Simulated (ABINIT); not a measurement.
## Dielectric calculation of SnSe (part 1 of 3)

- system: SnSe (Fm-3m, 2 atoms in the cell)
- method: Kohn-Sham DFT of a periodic cell, LDA, PseudoDojo NC SR LDA v0.4.1 standard, no spin polarisation (ABINIT 10.8.3)

The structure derives from an entry of the Crystallography Open Database.

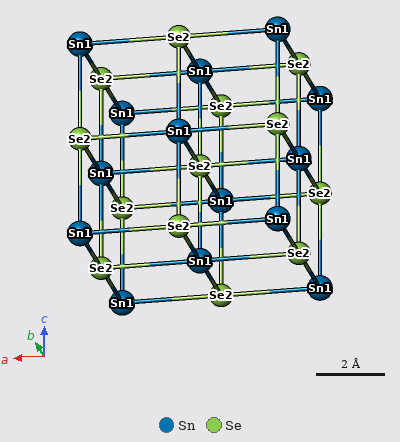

Figure 1. The input geometry (ball-and-stick view of the cell 4 times as large as that of the calculation, set on its symmetry axes, seen at an oblique angle; atoms are numbered from 1 in the order of the input). Near neighbours in the crystal (not all of them lie inside the picture): Sn has 6 Se at 3.01 Å; Se has 6 Sn at 3.01 Å.

Key numbers

```json
{"quantity": "outcome", "value": "converged"}
{"quantity": "space group (tolerance 0.01 Å)", "value": "Fm-3m (225)"}
{"quantity": "electrons treated", "value": "30"}
{"quantity": "free energy", "value": "−5436.6082 eV"}
{"quantity": "Fermi energy of the self-consistent step", "value": "4.375 eV"}
{"quantity": "pressure", "value": "−3.36 GPa"}
{"quantity": "largest force (length of the vector)", "value": "under 0.001 eV/Å"}
{"quantity": "ε∞ (xx, yy, zz)", "value": "24.16, 24.16, 24.16"}
{"quantity": "Born charges (mean of the diagonal)", "value": "Sn1 (5.39 e); Se2 (−5.39 e)"}
{"quantity": "hardware", "value": "1 thread of Intel Xeon @ 2.50GHz (Skylake/Cascade Lake), 32 GiB of memory available, shared host"}
{"quantity": "wall time", "value": "41 min"}
{"quantity": "peak memory", "value": "0.48 GiB"}
```

The settings depart from the standard set-up of this series, which can bear on the numbers. Points of doubt noted for this run: k mesh coarse for field response.

Input
```
ndtset 3

pp_dirpath "./"
pseudos "Sn.upf, Se.upf"

acell 8.044153707 8.044153707 8.044153707
rprim
     0.0000000000     0.7071067812     0.7071067812
     0.7071067812     0.0000000000     0.7071067812
     0.7071067812     0.7071067812     0.0000000000
ntypat 2
znucl 50 34
natom 2
typat 1 2
xred
            0.0            0.0            0.0
            1/2            1/2            1/2

ecut 40.0

ngkpt 4 4 4
nshiftk 4
shiftk
     0.5000000000     0.5000000000     0.5000000000
     0.5000000000     0.0000000000     0.0000000000
     0.0000000000     0.5000000000     0.0000000000
     0.0000000000     0.0000000000     0.5000000000

ixc 7

nband 15
occopt 1

nstep 80
diemac 6.0

prteig 0
prtebands 0
prtwf 0
prtden 0
prtpot 0

kptopt1 1
tolvrs1 1.0e-15
prtwf1 1

iscf2 -3
rfelfd2 2
rfdir2 1 1 1
getwfk2 1
kptopt2 2
nqpt2 1
qpt2 0.0 0.0 0.0
tolwfr2 1.0e-18
prtwf2 1

rfelfd3 3
rfdir3 1 1 1
getwfk3 1
getddk3 2
kptopt3 2
nqpt3 1
qpt3 0.0 0.0 0.0
tolvrs3 1.0e-9
```

File mrgddb.in
```
merged_DDB
SnSe
2
runo_DS1_DDB
runo_DS3_DDB
```

File anaddb.abi
```
ddb_filepath "merged_DDB"
output_file "anaddb.abo"
outdata_prefix "ana"
asr 2
chneut 1
dipdip 1
dieflag 2
enunit 0
```

Launch command:
```bash
abinit run.abi > log 2>&1
mrgddb < mrgddb.in > mrgddb.log 2>&1
anaddb anaddb.abi > anaddb.log 2>&1
```

Output
```
.Version 10.8.3 of ABINIT
 DATASET    1 : space group Fm -3 m (#225); Bravais cF (face-center cubic)
================================================================================
 Values of the parameters that define the memory need for DATASET  1.
     intxc =       0    ionmov =       0      iscf =       7    lmnmax =       6
     lnmax =       6     mgfft =      48  mpssoang =       3    mqgrid =    3001
     natom =       2  nloc_mem =       1    nspden =       1   nspinor =       1
    nsppol =       1      nsym =      48    n1xccc =    2501    ntypat =       2
    occopt =       1   xclevel =       1
       mpw =        4468          nfft =      110592          nkpt =          10
================================================================================
================================================================================

 DATASET    2 : space group Fm -3 m (#225); Bravais cF (face-center cubic)
================================================================================
 Values of the parameters that define the memory need for DATASET  2 (RF).
     intxc =       0      iscf =      -3    lmnmax =       6     lnmax =       6
     mgfft =      48  mpssoang =       3    mqgrid =    3001     natom =       2
  nloc_mem =       1    nspden =       1   nspinor =       1    nsppol =       1
      nsym =      48    n1xccc =    2501    ntypat =       2    occopt =       1
   xclevel =       1
      nfft =      110592          nkpt =         128
================================================================================
================================================================================

 DATASET    3 : space group Fm -3 m (#225); Bravais cF (face-center cubic)
================================================================================
 Values of the parameters that define the memory need for DATASET  3 (RF).
     intxc =       0      iscf =       7    lmnmax =       6     lnmax =       6
     mgfft =      48  mpssoang =       3    mqgrid =    3001     natom =       2
  nloc_mem =       1    nspden =       1   nspinor =       1    nsppol =       1
      nsym =      48    n1xccc =    2501    ntypat =       2    occopt =       1
   xclevel =       1
      nfft =      110592          nkpt =         128
================================================================================
================================================================================

--------------------------------------------------------------------------------
------------- Echo of variables that govern the present computation ------------
--------------------------------------------------------------------------------
 -outvars: echo values of preprocessed input variables --------
            acell      8.0441537070E+00  8.0441537070E+00  8.0441537070E+00 Bohr
              amu      1.18710000E+02  7.89600000E+01
           diemac      6.00000000E+00
             ecut      4.00000000E+01 Hartree
           getddk1          0
           getddk2          0
           getddk3          2
           getwfk1          0
           getwfk2          1
           getwfk3          1
             iscf1          7
             iscf2         -3
             iscf3          7
              ixc           7
           jdtset        1    2    3
                       outvar_i_n : Printing only first  50 k-points.
           kptopt1          1
           kptopt2          2
           kptopt3          2
         kptrlatt        4   -4    4     -4    4    4     -4   -4    4
          kptrlen      4.55046051E+01
            natom           2
            nband1         15
            nband2         15
            nband3         15
           ndtset           3
            ngfft          48      48      48
             nkpt1         10
             nkpt2        128
             nkpt3        128
             nqpt1          0
             nqpt2          1
             nqpt3          1
            nstep          80
             nsym          48
           ntypat           2
        optdriver1          0
        optdriver2          1
        optdriver3          1
           prtden           0
        prtebands           0
           prteig           0
            prtwf1          1
            prtwf2          1
            prtwf3          0
           rfelfd1          0
           rfelfd2          2
           rfelfd3          3
            rprim      0.0000000000E+00  7.0710678120E-01  7.0710678120E-01
                       7.0710678120E-01  0.0000000000E+00  7.0710678120E-01
                       7.0710678120E-01  7.0710678120E-01  0.0000000000E+00
           shiftk      5.00000000E-01  5.00000000E-01  5.00000000E-01
          spgroup         225
           tolvrs1     1.00000000E-15
           tolvrs2     0.00000000E+00
           tolvrs3     1.00000000E-09
           tolwfr1     0.00000000E+00
           tolwfr2     1.00000000E-18
           tolwfr3     0.00000000E+00
            typat      1  2
                       outvars : Printing only first  50 k-points.
           xangst      0.0000000000E+00  0.0000000000E+00  0.0000000000E+00
                       3.0099999980E+00  3.0099999980E+00  3.0099999980E+00
            xcart      0.0000000000E+00  0.0000000000E+00  0.0000000000E+00
                       5.6880756352E+00  5.6880756352E+00  5.6880756352E+00
             xred      0.0000000000E+00  0.0000000000E+00  0.0000000000E+00
                       5.0000000000E-01  5.0000000000E-01  5.0000000000E-01
            znucl       50.00000   34.00000

================================================================================

 chkinp: Checking input parameters for consistency, jdtset=   1.

 chkinp: Checking input parameters for consistency, jdtset=   2.

 chkinp: Checking input parameters for consistency, jdtset=   3.

================================================================================
== DATASET  1 ==================================================================

--- !DatasetInfo
iteration_state: {dtset: 1, }
dimensions: {natom: 2, nkpt: 10, mband: 15, nsppol: 1, nspinor: 1, nspden: 1, mpw: 4468, }
cutoff_energies: {ecut:  40.0, pawecutdg:  -1.0, }
electrons: {nelect:   3.00000000E+01, charge:   0.00000000E+00, occopt:   1.00000000E+00, tsmear:   1.00000000E-02, }
meta: {optdriver: 0, ionmov: 0, optcell: 0, iscf: 7, paral_kgb: 0, }
...

 Exchange-correlation functional for the present dataset will be:
  LDA: Perdew-Wang 92 LSD fit to Ceperley-Alder data - ixc=7
  J.P.Perdew and Y.Wang, PRB 45, 13244 (1992)

 Real(R)+Recip(G) space primitive vectors, cartesian coordinates (Bohr,Bohr^-1):
 R(1)=  0.0000000  5.6880756  5.6880756  G(1)= -0.0879032  0.0879032  0.0879032
 R(2)=  5.6880756  0.0000000  5.6880756  G(2)=  0.0879032 -0.0879032  0.0879032
 R(3)=  5.6880756  5.6880756  0.0000000  G(3)=  0.0879032  0.0879032 -0.0879032
 Unit cell volume ucvol=  3.6806632E+02 bohr^3
 Angles (23,13,12)=  6.00000000E+01  6.00000000E+01  6.00000000E+01 degrees

 getcut: wavevector=  0.0000  0.0000  0.0000  ngfft=  48  48  48
         ecut(hartree)=     40.000   => boxcut(ratio)=   2.09588

--- Pseudopotential description ------------------------------------------------
- pspini: atom type   1  psp file is ./Sn.upf
  50.00000  14.00000  180309                  znucl, zion, pspdat
12 -1012 2 -1 1608                            pspcod,pspxc,lmax,lloc,mmax
     nproj     2     2     2

- pspini: atom type   2  psp file is ./Se.upf
  34.00000  16.00000  180309                  znucl, zion, pspdat
12 -1012 2 -1 1198                            pspcod,pspxc,lmax,lloc,mmax
     nproj     2     2     2

   1.82573548E+03                                ecore*ucvol(ha*bohr**3)
--------------------------------------------------------------------------------

================================================================================

--- !BeginCycle
iteration_state: {dtset: 1, }
solver: {iscf: 7, nstep: 80, nline: 4, wfoptalg: 0, }
tolerances: {tolvrs: 1.00E-15, }
...

     iter   Etot(hartree)      deltaE(h)  residm     vres2
 ETOT  1  -196.16843639658    -1.962E+02 1.004E+00 1.378E+03
 ETOT  2  -199.58069695384    -3.412E+00 1.011E-01 1.750E+03
 ETOT  3  -199.76453058776    -1.838E-01 7.039E-03 2.460E+02
 ETOT  4  -199.77052632298    -5.996E-03 8.272E-04 2.026E+02
 ETOT  5  -199.78728454631    -1.676E-02 1.654E-04 4.403E+01
 ETOT  6  -199.79056863163    -3.284E-03 2.347E-05 1.057E+01
 ETOT  7  -199.79165990233    -1.091E-03 2.903E-05 3.672E-02
 ETOT  8  -199.79166457162    -4.669E-06 3.066E-07 4.907E-03
 ETOT  9  -199.79166511423    -5.426E-07 4.375E-08 3.977E-04
 ETOT 10  -199.79166516326    -4.903E-08 4.744E-09 3.130E-07
 ETOT 11  -199.79166516381    -5.550E-10 6.237E-10 1.412E-08
 ETOT 12  -199.79166516387    -5.156E-11 7.878E-11 2.115E-10
 ETOT 13  -199.79166516389    -2.126E-11 1.378E-11 3.254E-10
 ETOT 14  -199.79166516390    -8.242E-12 1.766E-12 2.904E-12
 ETOT 15  -199.79166516389     7.645E-12 3.582E-13 2.810E-12
 ETOT 16  -199.79166516388     9.862E-12 4.471E-14 6.212E-13
 ETOT 17  -199.79166516388    -7.105E-13 9.853E-15 1.192E-13
 ETOT 18  -199.79166516388    -3.723E-12 1.252E-15 1.285E-14
 ETOT 19  -199.79166516390    -1.805E-11 2.806E-16 1.292E-14
 ETOT 20  -199.79166516388     2.163E-11 3.721E-17 7.164E-16

 At SCF step   20       vres2   =  7.16E-16 < tolvrs=  1.00E-15 =>converged.

 Cartesian components of stress tensor (hartree/bohr^3)
  sigma(1 1)=  1.14166796E-04  sigma(3 2)=  0.00000000E+00
  sigma(2 2)=  1.14166796E-04  sigma(3 1)=  0.00000000E+00
  sigma(3 3)=  1.14166796E-04  sigma(2 1)=  0.00000000E+00

--- !ResultsGS
iteration_state: {dtset: 1, }
comment   : Summary of ground state results
lattice_vectors:
- [  0.0000000,   5.6880756,   5.6880756, ]
- [  5.6880756,   0.0000000,   5.6880756, ]
- [  5.6880756,   5.6880756,   0.0000000, ]
lattice_lengths: [   8.04415,    8.04415,    8.04415, ]
lattice_angles: [ 60.000,  60.000,  60.000, ] # degrees, (23, 13, 12)
lattice_volume:   3.6806632E+02
convergence: {deltae:  2.163E-11, res2:  7.164E-16, residm:  3.721E-17, diffor: null, }
etotal    :  -1.99791665E+02
entropy   :   0.00000000E+00
fermie    :   1.60760816E-01
cartesian_stress_tensor: # hartree/bohr^3
- [  1.14166796E-04,   0.00000000E+00,   0.00000000E+00, ]
- [  0.00000000E+00,   1.14166796E-04,   0.00000000E+00, ]
- [  0.00000000E+00,   0.00000000E+00,   1.14166796E-04, ]
pressure_GPa:  -3.3589E+00
xred      :
- [  0.0000E+00,   0.0000E+00,   0.0000E+00, Sn]
- [  5.0000E-01,   5.0000E-01,   5.0000E-01, Se]
cartesian_forces: # hartree/bohr
- [ -0.00000000E+00,  -0.00000000E+00,  -0.00000000E+00, ]
- [ -0.00000000E+00,  -0.00000000E+00,  -0.00000000E+00, ]
force_length_stats: {min:   0.00000000E+00, max:   0.00000000E+00, mean:   0.00000000E+00, }
...

 Integrated electronic density in atomic spheres:
 ------------------------------------------------
 Atom  Sphere_radius  Integrated_density
    1        2.00000         10.52195250
    2        2.00000         13.19659389
================================================================================

 ----iterations are completed or convergence reached----

 Mean square residual over all n,k,spin=   24.899E-20; max=  37.208E-18
 reduced coordinates (array xred) for    2 atoms
       0.000000000000      0.000000000000      0.000000000000
       0.500000000000      0.500000000000      0.500000000000
 rms dE/dt=  0.0000E+00; max dE/dt=  0.0000E+00; dE/dt below (all hartree)
    1       0.000000000000      0.000000000000      0.000000000000
    2       0.000000000000      0.000000000000      0.000000000000

 cartesian coordinates (angstrom) at end:
    1      0.00000000000000     0.00000000000000     0.00000000000000
    2      3.00999999801685     3.00999999801685     3.00999999801685

 cartesian forces (hartree/bohr) at end:
    1     -0.00000000000000    -0.00000000000000    -0.00000000000000
    2     -0.00000000000000    -0.00000000000000    -0.00000000000000
 frms,max,avg= 0.0000000E+00 0.0000000E+00   0.000E+00  0.000E+00  0.000E+00 h/b

 cartesian forces (eV/Angstrom) at end:
    1     -0.00000000000000    -0.00000000000000    -0.00000000000000
    2     -0.00000000000000    -0.00000000000000    -0.00000000000000
 frms,max,avg= 0.0000000E+00 0.0000000E+00   0.000E+00  0.000E+00  0.000E+00 e/A
 length scales=  8.044153707000  8.044153707000  8.044153707000 bohr
              =  4.256782819857  4.256782819857  4.256782819857 angstroms
 Fermi (or HOMO) energy (hartree) =   0.16076   Average Vxc (hartree)=  -0.38174
 Eigenvalues (hartree) for nkpt=  10  k points:
 kpt#   1, nband= 15, wtk=  0.09375, kpt= -0.1250 -0.2500  0.0000 (reduced coord)
  -1.58637   -1.58637   -1.58632   -1.58632   -1.58632   -0.61887   -0.61864   -0.61864
  -0.61840   -0.61835   -0.32593   -0.06954    0.07629    0.07941    0.14182
 prteigrs : prtvol=0 or 1, do not print more k-points.

--- !EnergyTerms
iteration_state     : {dtset: 1, }
comment             : Components of total free energy in Hartree
kinetic             :  1.25093404373745E+02
hartree             :  5.37258336287911E+01
xc                  : -4.55310796712148E+01
Ewald energy        : -1.12540609254987E+02
psp_core            :  4.96034372123410E+00
local_psp           : -1.52332040382433E+02
non_local_psp       : -7.31675175790142E+01
total_energy        : -1.99791665163879E+02
total_energy_eV     : -5.43660816950201E+03
band_energy         : -2.24082325905968E+01
...

 Cartesian components of stress tensor (hartree/bohr^3)
  sigma(1 1)=  1.14166796E-04  sigma(3 2)=  0.00000000E+00
  sigma(2 2)=  1.14166796E-04  sigma(3 1)=  0.00000000E+00
  sigma(3 3)=  1.14166796E-04  sigma(2 1)=  0.00000000E+00

-Cartesian components of stress tensor (GPa)         [Pressure= -3.3589E+00 GPa]
- sigma(1 1)=  3.35890312E+00  sigma(3 2)=  0.00000000E+00
- sigma(2 2)=  3.35890312E+00  sigma(3 1)=  0.00000000E+00
- sigma(3 3)=  3.35890312E+00  sigma(2 1)=  0.00000000E+00

================================================================================
== DATASET  2 ==================================================================

--- !DatasetInfo
iteration_state: {dtset: 2, }
dimensions: {natom: 2, nkpt: 128, mband: 15, nsppol: 1, nspinor: 1, nspden: 1, mpw: 4468, }
cutoff_energies: {ecut:  40.0, pawecutdg:  -1.0, }
electrons: {nelect:   3.00000000E+01, charge:   0.00000000E+00, occopt:   1.00000000E+00, tsmear:   1.00000000E-02, }
meta: {optdriver: 1, rfelfd: 2, }
...

 mkfilename : getwfk/=0, take file _WFK from output of DATASET   1.

 Exchange-correlation functional for the present dataset will be:
  LDA: Perdew-Wang 92 LSD fit to Ceperley-Alder data - ixc=7
  J.P.Perdew and Y.Wang, PRB 45, 13244 (1992)

 Real(R)+Recip(G) space primitive vectors, cartesian coordinates (Bohr,Bohr^-1):
 R(1)=  0.0000000  5.6880756  5.6880756  G(1)= -0.0879032  0.0879032  0.0879032
 R(2)=  5.6880756  0.0000000  5.6880756  G(2)=  0.0879032 -0.0879032  0.0879032
 R(3)=  5.6880756  5.6880756  0.0000000  G(3)=  0.0879032  0.0879032 -0.0879032
 Unit cell volume ucvol=  3.6806632E+02 bohr^3
 Angles (23,13,12)=  6.00000000E+01  6.00000000E+01  6.00000000E+01 degrees
 setup1 : take into account q-point for computing boxcut.

 getcut: wavevector=  0.0000  0.0000  0.0000  ngfft=  48  48  48
         ecut(hartree)=     40.000   => boxcut(ratio)=   2.09588
--------------------------------------------------------------------------------

 ==>  initialize data related to q vector <==
```
